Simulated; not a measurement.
**LuAs (Fm-3m): cost and accuracy of phonon frequencies**

Which level is worth its cost for the vibrations of LuAs (Fm-3m)?

Method: DFT PBEsol, scalar-relativistic, plane waves, PAW, in the first sound run; inputs show where later runs differ.

### 1. The structure

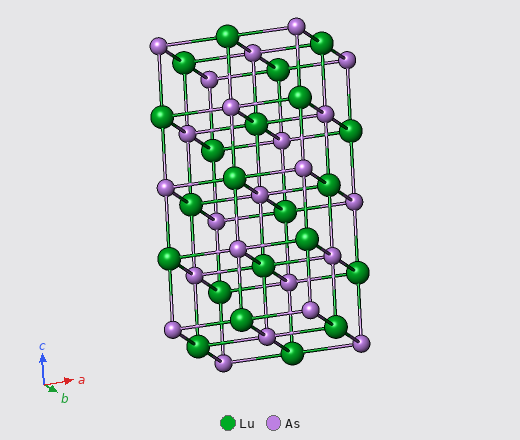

Start, viewed from a free direction; lutetium green, arsenic purple. 1×1×2 cells are drawn. This picture shows the conventional cell, with its axes. Some periodic images of atoms are drawn too.

### 2. Bringing the structure to rest

Harmonic phonons are second derivatives at a point where the forces vanish, and they are wanted at zero stress, so atoms and cell are relaxed first.

Input file input.yaml:

```yaml
crystal:
  lattice:
    - [0.0, 2.838190747, 2.838190747]
    - [2.838190747, 0.0, 2.838190747]
    - [2.838190747, 2.838190747, 0.0]
  atoms:
    - { symbol: Lu, position: [0.5, 0.5, 0.5] }
    - { symbol: As, position: [0.0, 0.0, 0.0] }
kpoints:
  mp_grid: { grid: [12, 12, 12] }
hamiltonian:
  xc: pbesol
scf:
  occupations: { method: gaussian, width: 0.1 }
output:
  forces: true
  stress: true
  eigenvalues: true
  write_density: true
  write_potential: true
  elf: true
  volumetric_format: npy
relax:
  adjacent_minimum: "off"
  f_tol: 0.005
  max_steps: 80
  cell: { stress_tol: 0.05 }
```

The run is started by

```bash
dft run input.yaml --threads 4 --pin off --max-ram 16384MiB --backend cpu --events-out ev --progress --plain --runs-dir out
```

Numbers of over 12 decimals in the logs are rounded to 6 here.

What it wrote:

```text
Engine: dft, aarch64-unknown-linux-gnu
Pseudopotentials: kind: paw
Pseudopotential: Lu, paw, valence charge 25, recommended cutoff 420 eV (normal), Lu.paw
Pseudopotential: As, paw, valence charge 15, recommended cutoff 420 eV (normal), As.paw
Functional definition: PBEsol
  exchange = pbesol_x
  correlation = pbesol_c
Crystal: 2 atoms, lattice volume = 45.725 Å³
Basis set: ecut = 420 eV, 893 PW (Γ), exchange–correlation on 54×54×54 points (8 copies of the dense FFT grid, shifted against one another)
Bands: 24, of which v1, the nominal top of the filled ones, is band 20 counted from 1 (19 counted from 0)
Symmetry: 48 space group operations
Space group: Fm-3m (ITA 225), of the structure as read, at distance tolerance 3.6e-5 Å
k-points: 72 of 1728
Non-local potential: Lu, projectors of the file, l = 0: 3, l = 1: 2, l = 2: 2, l = 3: 3
Non-local potential: As, projectors of the file, l = 0: 2, l = 1: 2, l = 2: 3, l = 3: 1
PAW form: soft (Blöchl's): semilocal exchange-correlation on the pseudo side does not see the compensation charge
PAW frozen core: Lu, regenerated for the run's functional, and the local potential with it (the file was generated under x = pbe(κ = 0.804, μ = 0.219515), c = pbe(β = 0.066725))
PAW frozen core: As, regenerated for the run's functional, and the local potential with it (the file was generated under x = pbe(κ = 0.804, μ = 0.219515), c = pbe(β = 0.066725))
PAW one-centre angular grid: Lu, 590 points (default); XC on 64 Gauss nodes
PAW one-centre angular grid: As, 590 points (default); XC on 64 Gauss nodes
Initial density: superposition of atomic densities (neutral atoms: chi_scale 0, normalization atom), corrected by the library's trained network
Initial wavefunctions: pseudopotential atomic-orbital guess
Functional: x = pbesol(κ = 0.804, μ = 0.123457), c = pbesol(β = 0.046)
SCF iter   1: F=—  HF=-19427.432351 eV  |F-HF|=—  |Δ(HF+E_count)|=         —  Δρ=1.77e-3  dr2=1.69e-3  ethr=1.77e-3  ⟨swp⟩=5.3  Hψ=8280  notcnv=0
preconditioner: auto → none  [insulator: Δε(μ)=0.160 eV  Ē_g=12.898 eV  σ=0.100 eV  W_gap=0.60  n_scr=14 (ndim 8)  ℏωp=29.1 eV  f_vac=0.000  D(μ)=0.19/eV (n_scr^D=0)  ε∞_Penn≈6.1]
SCF iter   2: F=—  HF=-19427.429571 eV  |F-HF|=—  |Δ(HF+E_count)|=   2.78e-3  Δρ=7.80e-4  dr2=1.12e-4  ethr=4.24e-6  ⟨swp⟩=3.3  Hψ=5208  notcnv=0
SCF iter   3: F=—  HF=-19427.429570 eV  |F-HF|=—  |Δ(HF+E_count)|=   1.38e-6  Δρ=4.01e-4  dr2=3.68e-5  ethr=2.80e-7  ⟨swp⟩=2.8  Hψ=4021  notcnv=0
SCF iter   4: F=—  HF=-19427.429582 eV  |F-HF|=—  |Δ(HF+E_count)|=   1.21e-5  Δρ=2.41e-4  dr2=2.28e-5  ethr=9.19e-8  ⟨swp⟩=2.6  Hψ=3538  notcnv=0
SCF iter   5: F=—  HF=-19427.429579 eV  |F-HF|=—  |Δ(HF+E_count)|=   3.45e-6  Δρ=5.98e-5  dr2=8.58e-7  ethr=5.69e-8  ⟨swp⟩=2.7  Hψ=2997  notcnv=0
SCF iter   6: F=-19427.429579 eV  HF=-19427.429579 eV  |F-HF|=1.61e-9  |Δ(HF+E_count)|=   2.93e-7  Δρ=1.19e-5  dr2=2.84e-8  ethr=2.50e-10  ⟨swp⟩=11.4  Hψ=18157  notcnv=0
SCF 1 converged in 6 iterations: F = -19427.429579 eV  dr2 = 2.84e-8
  greatest PAW one-centre occupation: 0.999 electrons in one spin orbital (limit 2), on the As atom at site 1 (counted from 0), in its partial waves of l = 2
relax step   1: F+E_penalty+E_count = -19427.42957886 eV  Δ(F+E_penalty+E_count) = +0.000e0 eV  max|allowed force component| = 8.549e-29 eV/Å  Δτ_max = 0.0000 Å  P = -2.852 GPa  Ω = 45.725 Å³  (6 SCF iters, dr2 threshold 1.00e-7 eV, accepted)
Crystal: 2 atoms, lattice volume = 42.385 Å³
Basis set: ecut = 420 eV, 869 PW (Γ), exchange–correlation on 54×54×54 points (8 copies of the dense FFT grid, shifted against one another)
Initial density: handed on by an earlier stage of this run
Initial wavefunctions: those handed on with the density
iter 1 solved again at ethr=3.45e-5 eV; its pass at ethr=3.10e-3 eV (dr2=1.38e-2 eV) is discarded
SCF iter   1: F=—  HF=-19427.430605 eV  |F-HF|=—  |Δ(HF+E_count)|=         —  Δρ=4.45e-3  dr2=1.40e-2  ethr=3.45e-5  ⟨swp⟩=2.0  Hψ=12934  notcnv=0
preconditioner: auto → none  [insulator: Δε(μ)=0.152 eV  Ē_g=19.639 eV  σ=0.100 eV  W_gap=0.62  n_scr=14 (ndim 8)  ℏωp=35.2 eV  f_vac=0.000  D(μ)=0.21/eV (n_scr^D=0)  ε∞_Penn≈4.2]
SCF iter   2: F=—  HF=-19427.425305 eV  |F-HF|=—  |Δ(HF+E_count)|=   5.30e-3  Δρ=1.76e-3  dr2=1.01e-3  ethr=3.45e-5  ⟨swp⟩=2.1  Hψ=2796  notcnv=0
SCF iter   3: F=—  HF=-19427.425031 eV  |F-HF|=—  |Δ(HF+E_count)|=   2.74e-4  Δρ=6.59e-4  dr2=1.50e-4  ethr=2.51e-6  ⟨swp⟩=2.2  Hψ=3318  notcnv=0
SCF iter   4: F=—  HF=-19427.425001 eV  |F-HF|=—  |Δ(HF+E_count)|=   3.07e-5  Δρ=5.03e-4  dr2=5.72e-5  ethr=3.75e-7  ⟨swp⟩=3.3  Hψ=4270  notcnv=0
SCF iter   5: F=—  HF=-19427.424972 eV  |F-HF|=—  |Δ(HF+E_count)|=   2.82e-5  Δρ=6.09e-5  dr2=1.07e-6  ethr=1.43e-7  ⟨swp⟩=3.1  Hψ=3592  notcnv=0
SCF iter   6: F=-19427.424972 eV  HF=-19427.424972 eV  |F-HF|=5.90e-8  |Δ(HF+E_count)|=   2.19e-7  Δρ=1.84e-5  dr2=5.62e-8  ethr=5.00e-10  ⟨swp⟩=14.9  Hψ=21058  notcnv=0
SCF 2 converged in 6 iterations: F = -19427.424972 eV  dr2 = 5.62e-8
relax step   2: F+E_penalty+E_count = -19427.42497232 eV  Δ(F+E_penalty+E_count) = +4.607e-3 eV  max|allowed force component| = 2.774e-29 eV/Å  Δτ_max = 0.0000 Å  P = +3.785 GPa  Ω = 42.385 Å³  energy of the carried Pulay correction = +8.609e-4 eV  (6 SCF iters, dr2 threshold 2.00e-7 eV, rejected (line search))
Crystal: 2 atoms, lattice volume = 44.227 Å³
iter 1 solved again at ethr=1.21e-5 eV; its pass at ethr=3.10e-3 eV (dr2=4.83e-3 eV) is discarded
SCF iter   1: F=—  HF=-19427.446427 eV  |F-HF|=—  |Δ(HF+E_count)|=         —  Δρ=2.57e-3  dr2=4.89e-3  ethr=1.21e-5  ⟨swp⟩=2.0  Hψ=11498  notcnv=0
preconditioner: auto → none  [insulator: Δε(μ)=0.161 eV  Ē_g=12.953 eV  σ=0.100 eV  W_gap=0.61  n_scr=14 (ndim 8)  ℏωp=29.5 eV  f_vac=0.000  D(μ)=0.18/eV (n_scr^D=0)  ε∞_Penn≈6.2]
SCF iter   2: F=—  HF=-19427.444574 eV  |F-HF|=—  |Δ(HF+E_count)|=   1.85e-3  Δρ=9.87e-4  dr2=3.49e-4  ethr=1.21e-5  ⟨swp⟩=2.0  Hψ=2556  notcnv=0
SCF iter   3: F=—  HF=-19427.444484 eV  |F-HF|=—  |Δ(HF+E_count)|=   8.96e-5  Δρ=3.81e-4  dr2=4.81e-5  ethr=8.74e-7  ⟨swp⟩=2.0  Hψ=3127  notcnv=0
SCF iter   4: F=—  HF=-19427.444477 eV  |F-HF|=—  |Δ(HF+E_count)|=   6.87e-6  Δρ=2.51e-4  dr2=1.60e-5  ethr=1.20e-7  ⟨swp⟩=3.4  Hψ=3954  notcnv=0
SCF iter   5: F=—  HF=-19427.444466 eV  |F-HF|=—  |Δ(HF+E_count)|=   1.11e-5  Δρ=3.85e-5  dr2=4.88e-7  ethr=4.00e-8  ⟨swp⟩=3.0  Hψ=3662  notcnv=0
SCF iter   6: F=—  HF=-19427.444466 eV  |F-HF|=—  |Δ(HF+E_count)|=   3.38e-7  Δρ=1.20e-5  dr2=2.59e-8  ethr=1.22e-9  ⟨swp⟩=3.0  Hψ=3776  notcnv=0
SCF iter   7: F=—  HF=-19427.444466 eV  |F-HF|=—  |Δ(HF+E_count)|=   2.47e-8  Δρ=2.16e-6  dr2=1.03e-9  ethr=6.47e-11  ⟨swp⟩=2.2  Hψ=3143  notcnv=0
SCF iter   8: F=—  HF=-19427.444466 eV  |F-HF|=—  |Δ(HF+E_count)|=  3.93e-10  Δρ=5.02e-7  dr2=7.03e-11  ethr=2.57e-12  ⟨swp⟩=2.3  Hψ=3147  notcnv=0
SCF iter   9: F=-19427.444466 eV  HF=-19427.444466 eV  |F-HF|=7.28e-12  |Δ(HF+E_count)|=  1.46e-11  Δρ=2.52e-8  dr2=3.29e-13  ethr=1.00e-12  ⟨swp⟩=8.5  Hψ=12033  notcnv=0
SCF 3 converged in 9 iterations: F = -19427.444466 eV  dr2 = 3.29e-13
relax step   3: F+E_penalty+E_count = -19427.44446574 eV  Δ(F+E_penalty+E_count) = -1.489e-2 eV  max|allowed force component| = 4.280e-29 eV/Å  Δτ_max = 0.0000 Å  P = -0.177 GPa  Ω = 44.227 Å³  energy of the carried Pulay correction = +3.781e-4 eV  (9 SCF iters, accepted)
[...]
relax step   4: F+E_penalty+E_count = -19427.44454021 eV  Δ(F+E_penalty+E_count) = -7.447e-5 eV  max|allowed force component| = 3.681e-29 eV/Å  Δτ_max = 0.0000 Å  P = +0.009 GPa  Ω = 44.132 Å³  energy of the carried Pulay correction = +4.027e-4 eV  (4 SCF iters, dr2 threshold 7.82e-8 eV, accepted)
Initial wavefunctions: pseudopotential atomic-orbital guess (no wavefunctions were taken with the density)
iter 1 solved again at ethr=3.24e-9 eV; its pass at ethr=3.10e-3 eV (dr2=1.29e-6 eV) is discarded
SCF iter   1: F=—  HF=-19427.444164 eV  |F-HF|=—  |Δ(HF+E_count)|=         —  Δρ=3.85e-5  dr2=1.94e-7  ethr=3.24e-9  ⟨swp⟩=6.3  Hψ=17666  notcnv=0
preconditioner: auto → none  [insulator: Δε(μ)=0.159 eV  Ē_g=12.965 eV  σ=0.100 eV  W_gap=0.61  n_scr=14 (ndim 8)  ℏωp=29.6 eV  f_vac=0.000  D(μ)=0.18/eV (n_scr^D=0)  ε∞_Penn≈6.2]
SCF iter   2: F=—  HF=-19427.444166 eV  |F-HF|=—  |Δ(HF+E_count)|=   1.93e-6  Δρ=2.40e-5  dr2=1.01e-7  ethr=4.85e-10  ⟨swp⟩=3.3  Hψ=4206  notcnv=0
SCF iter   3: F=—  HF=-19427.444166 eV  |F-HF|=—  |Δ(HF+E_count)|=   4.49e-9  Δρ=9.16e-6  dr2=1.52e-8  ethr=2.52e-10  ⟨swp⟩=2.9  Hψ=3520  notcnv=0
SCF iter   4: F=—  HF=-19427.444166 eV  |F-HF|=—  |Δ(HF+E_count)|=   9.74e-9  Δρ=3.82e-6  dr2=2.58e-9  ethr=3.80e-11  ⟨swp⟩=3.0  Hψ=3933  notcnv=0
SCF iter   5: F=—  HF=-19427.444166 eV  |F-HF|=—  |Δ(HF+E_count)|=  4.04e-10  Δρ=1.23e-6  dr2=1.97e-10  ethr=6.46e-12  ⟨swp⟩=2.4  Hψ=3213  notcnv=0
SCF iter   6: F=-19427.444166 eV  HF=-19427.444166 eV  |F-HF|=3.64e-12  |Δ(HF+E_count)|=  1.60e-10  Δρ=1.65e-7  dr2=3.44e-12  ethr=1.00e-12  ⟨swp⟩=7.3  Hψ=13389  notcnv=0
SCF 5 converged in 6 iterations: F = -19427.444166 eV  dr2 = 3.44e-12
relax step   5: F+E_penalty+E_count = -19427.44416610 eV  Δ(F+E_penalty+E_count) = +3.741e-4 eV  max|allowed force component| = 3.382e-29 eV/Å  Δτ_max = 0.0000 Å  P = +0.004 GPa  Ω = 44.132 Å³  stress off target by 4.32e-3 GPa  SCF on the basis re-selected at this cell (its energy is not comparable with the rows above)  (6 SCF iters)
basis re-selected at this cell: Δ(F+E_penalty+E_count) = +3.741e-4 eV, ΔP = -0.005 GPa vs the last step (what re-selecting the basis moved, of the pressure what is left beyond the Pulay correction that the steps carried, after the strain that the cell walked since its last selection, with what the two solves' SCF thresholds leave and, on support functions, any second-order correction that the steps lacked; it is no m [...]
SCF converged after 6 iterations
Free energy (F): -19427.444166 eV
Harris-Foulkes:  -19427.444166 eV  (|F-HF|=3.64e-12)
Internal energy: -19427.443279 eV  (E = F + TS)
E sigma→0 (E₀):  -19427.443723 eV
Entropy (-TS):   -0.000887 eV (-0.444 meV/atom)
Fermi energy:    13.912788 eV
--- Per-component energies (eV) ---
  E_band       = -161.345166
  E_kinetic    = 525.665896
  E_local      = -8102.443798  (includes V_loc(G=0)·N_el)
  E_nonlocal   = -87.243363
  E_hartree    = 3630.795774
  E_xc         = -297.405816
  E_vxc        = -339.730808  (∫ρ·V_xc dr)
  E_paw        = -9048.156582  (= ΣΔE_a)
  E_vpaw       = 580.815246  (= ΣTr[D̂ρ^β])
  E_aug_tail   = 0.000039  (compensation charges beyond the density's cutoff)
  E_ewald      = -6050.814025
  E_core_change = 2.158596  (= ΣΔE_core)
  E_smearing   = -0.000887  (= −TS)
  E_closure    = 0.000000  (closes the sum)
  Σ components = -19427.444166   (vs F -19427.444166, Δ=0.00e0)
--- Forces (eV/Å), atoms counted from 1 ---
  atom   1  Lu     0.00000000    -0.00000000    -0.00000000
  atom   2  As    -0.00000000     0.00000000     0.00000000
  max |Σ_I F_I| component: 6.70e-29 eV/Å
--- Stress (GPa, compression-positive) ---
        0.004322      -0.000000       0.000000
       -0.000000       0.004322      -0.000000
       -0.000000      -0.000000       0.004322
  P = ⅓ Tr σ = 0.0043 GPa (0.043 kbar)
--- Band table (eV; the first three rows and the last of 72) ---
  k-point 0: bands = [... 16 lower, 9.2695, 14.6448, 14.6448, 14.6448, 15.4049, 15.4049, 15.4049, 16.3720]
  k-point 1: bands = [... 16 lower, 9.2697, 13.7125, 14.1147, 14.1147, 15.6055, 15.6055, 15.7286, 16.9573]
  k-point 2: bands = [... 16 lower, 9.2700, 12.3529, 13.3385, 13.3385, 15.9048, 15.9686, 15.9686, 18.1211]
  k-point 71: bands = [... 16 lower, 9.2692, 11.0879, 11.0879, 11.1629, 17.0142, 17.0142, 17.3942, 19.1651]
--- Relaxed structure (4 steps of the walk, 3 accepted, 1 SCFs on fresh bases) ---
  F+E_penalty+E_count = -19427.44416610 eV   max|allowed force component| = 3.382e-29 eV/Å   (the final SCF, on the basis selected at the relaxed cell)
  cell:  # Å, volume = 44.1319 Å³
    - [0, 2.804836, 2.804836]
    - [2.804836, 0, 2.804836]
    - [2.804836, 2.804836, 0]
  atoms:
    - { symbol: Lu, position: [0.5, 0.5, 0.5] }
    - { symbol: As, position: [0, 0, 0] }
```

Run time: 8.8 s. Hardware: 4 threads of Arm Neoverse V1, shared host; peak memory 0.42 GiB.

Step by step:

```
step  energy less that of the first step (eV)  largest force component (eV/Å)  pressure (GPa)  volume (Å³)
   1                                   0.0000                          0.0000           -2.85        45.73
   2                                   0.0046                          0.0000            3.78        42.39
   3                                  -0.0149                          0.0000           -0.18        44.23
   4                                  -0.0150                          0.0000            0.01        44.13
  5*                                  -0.0146                          0.0000            0.00        44.13
```

Relaxation steps marked * repeat the geometry before them on a plane-wave basis chosen anew for their cell, so energy and pressure can jump there. Relaxation step 2 was tried and not accepted.

Forces are held to the 48 operations that the run works with; a distortion that breaks them can't arise in this run.

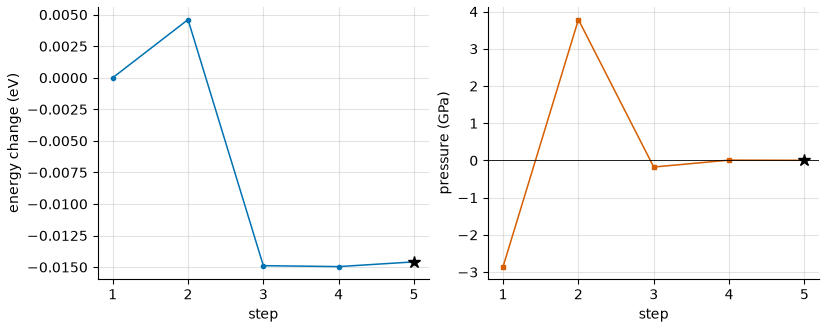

Energy and pressure along the relaxation. Stars mark steps on a basis chosen anew.

```
conventional cell, symmetrised  before  after  change
                         a (Å)   5.676  5.610  -1.2 %
                         b (Å)   5.676  5.610  -1.2 %
                         c (Å)   5.676  5.610  -1.2 %
              volume (Å³/atom)   22.86  22.07  -3.5 %
```

The relaxed structure:

```xyz
2
Lattice="0.0000 2.8048 2.8048 2.8048 0.0000 2.8048 2.8048 2.8048 0.0000" Properties=species:S:1:pos:R:3 pbc="T T T"
Lu    2.8048    2.8048    2.8048
As    0.0000    0.0000    0.0000
```

This step gave:

| Item | Value |
| --- | --- |
| pressure | 0.004322 GPa |
| volume per atom | 22.07 Å³ |
| gap on the k-mesh | 0 eV |

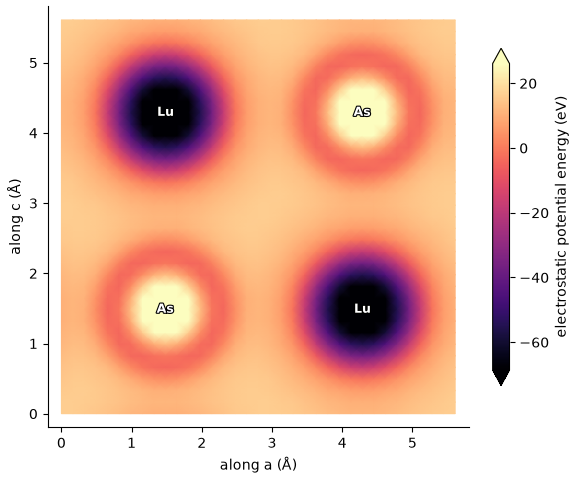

Electrostatic potential energy in the ac plane of the conventional cell at fractional y = 0.000, with atoms of Lu and As within 0.2 Å of it. With pseudopotentials it is smooth inside the atoms' cores, unlike the true potential. The map starts off the cell's origin, so that atoms lie inside it.

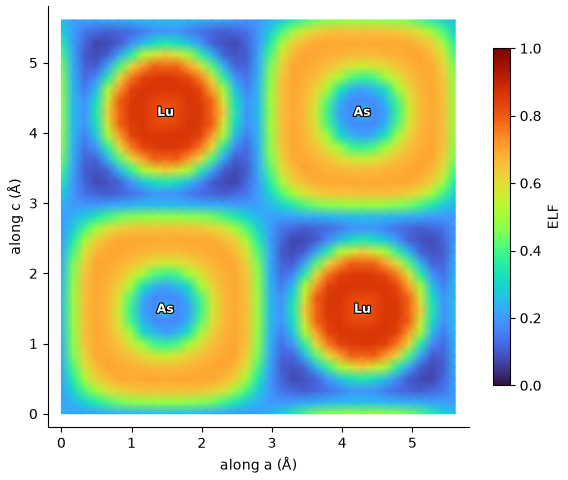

ELF in the ac plane of the conventional cell at fractional y = 0.000, with atoms of Lu and As within 0.2 Å of it. It is the smooth field of the valence electrons, not physical close to the nuclei. The map starts off the cell's origin, so that atoms lie inside it.

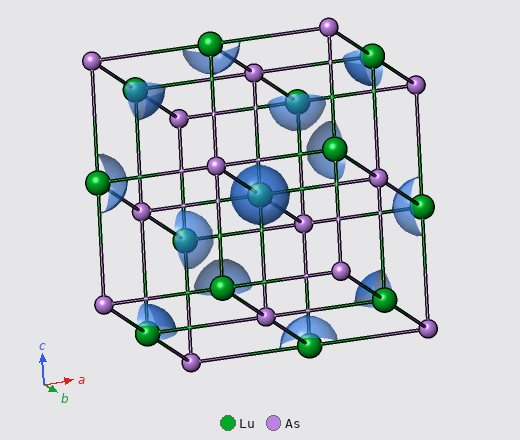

Surface of ELF = 0.79.

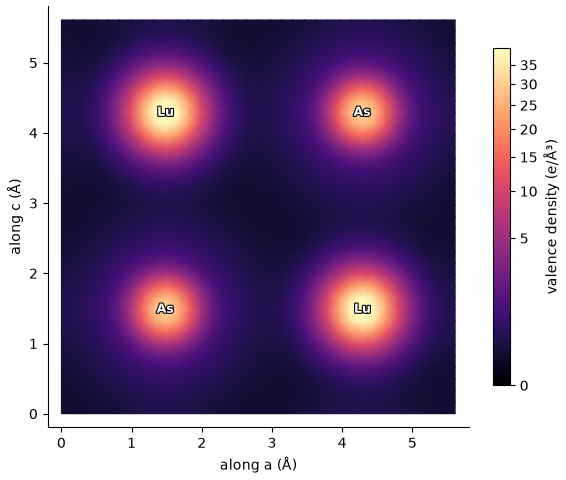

Valence density in the ac plane of the conventional cell at fractional y = 0.000, with atoms of Lu and As within 0.2 Å of it. It is the smooth field of the valence electrons, not physical close to the nuclei. The map starts off the cell's origin, so that atoms lie inside it. The colour scale is stretched toward low values.

In this step the volume went from 22.86 to 22.07 Å³/atom.

### 3. Relaxing to small forces for the phonons

Phonons need a cell at rest on their own settings, so the relaxation is repeated with tight tolerances on forces and stress on the k mesh and occupations of the first response run.

Input file input.yaml:

```yaml
crystal:
  lattice:
    - [0.0, 2.8048356507, 2.8048356507]
    - [2.8048356507, 0.0, 2.8048356507]
    - [2.8048356507, 2.8048356507, 0.0]
  atoms:
    - { symbol: Lu, position: [0.5, 0.5, 0.5] }
    - { symbol: As, position: [0.0, 0.0, 0.0] }
kpoints:
  mp_grid: { grid: [12, 12, 12] }
hamiltonian:
  xc: pbesol
scf:
  occupations: { method: methfessel_paxton, width: 0.2 }
output:
  forces: true
  stress: true
  eigenvalues: true
relax:
  adjacent_minimum: "off"
  f_tol: 0.001
  max_steps: 60
  cell: { stress_tol: 0.01 }
```

What it wrote:

```text
[...]
Crystal: 2 atoms, lattice volume = 44.132 Å³
Basis set: ecut = 420 eV, 869 PW (Γ), exchange–correlation on 54×54×54 points (8 copies of the dense FFT grid, shifted against one another)
Bands: 24, of which v1, the nominal top of the filled ones, is band 20 counted from 1 (19 counted from 0)
Symmetry: 48 space group operations
[...]
k-points: 72 of 1728
[...]
k-point 71: bands = [... 16 lower, 9.2691, 11.0881, 11.0881, 11.1630, 17.0142, 17.0142, 17.3942, 19.1650]
--- Relaxed structure (1 steps of the walk, 1 accepted, 1 SCFs on fresh bases) ---
[...]
cell:  # Å, volume = 44.1319 Å³
    - [0.0, 2.8048356507, 2.8048356507]
    - [2.8048356507, 0.0, 2.8048356507]
    - [2.8048356507, 2.8048356507, 0.0]
  atoms:
    - { symbol: Lu, position: [0.5, 0.5, 0.5] }
    - { symbol: As, position: [0.0, 0.0, 0.0] }
[key lines of the parts left out:]
SCF converged after 6 iterations
Free energy (F): -19427.443517 eV
Fermi energy:    13.908600 eV
P = ⅓ Tr σ = 0.0075 GPa (0.075 kbar)
```

Wall time 3.6 s (4 threads); peak memory 0.41 GiB.

Little changed from the start: no atom moved by 0.005 Å and no cell edge by 0.1 %.

This step gave:

- pressure: 0.007527 GPa

The forces vanish by symmetry and the pressure is 0.008 GPa, within the tolerances set. The cell now holds 22.07 Å³/atom.

(Continued in part 2 of 2.)

[Logs are printed without paths, hosts, clocks, repeated set-up lines and the standing remarks that a program may print on its own settings, such as how far it seeks lower states.]

[Hosts, paths, dates, database ids (printed as entryN), source tags and the programs' standing remarks are cut or masked in the printed files.]
